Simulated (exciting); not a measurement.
# X-ray absorption near the In L₃ edge of InF₃, electron and core hole interacting

InF₃ (space group R3̄c, No. 167), with a = 5.410 Å and c = 14.378 Å. The absorbing In atom has six F at 2.05 Å as nearest neighbours. The all-electron program exciting solved the Bethe–Salpeter equation for the In L₃ edge on LDA bands, with 41 empty bands on 3 × 3 × 3 k-points and a Lorentzian half width of 1.32 eV. The curves differ in how much of the interaction between the excited electron and the core hole they keep.

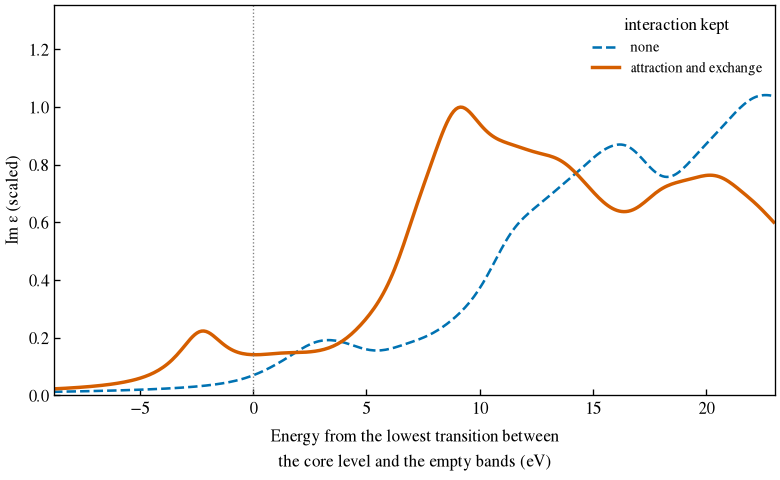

In the range drawn the curve without any interaction is highest at the end of the range, the one with the full interaction at 9.2 eV. Of the absorption drawn, the part below 3 eV rises from 5 to 9 %. The small maximum at −2.2 eV lies under the onset: there the electron is bound to the core hole. On 27 k-points such energies aren't converged. Leaving out the exchange part of the interaction changes the curve by at most 1 % of its height. Fine structure above the first lines is partly a ripple of the mesh.

Values given without a source come from calculations.

Measured cost of this study's runs, whether or not they are used above (exciting, LDA, LAPW, InF3, 8 atoms, k-mesh 3×3×3), on shared hosts:

| run | empty bands | hardware | runs | wall time |
| --- | --- | --- | --- | --- |
| SCF | – | 4 MPI ranks of Intel Xeon at 2.70GHz | 2 | 87 to 92 s each |
| core-level BSE | 41 | 4 MPI ranks of Intel Xeon at 2.70GHz | 1 | 26 min |
| independent-particle core spectrum, from stored matrix elements | 41 | 4 threads of Intel Xeon at 2.70GHz | 1 | 3 s |
| core-level BSE without exchange, from stored matrix elements | 41 | 4 threads of Intel Xeon at 2.70GHz | 1 | 1.8 min |

Each time is that of one step. Some steps read the files of earlier runs, which need not all be listed here.
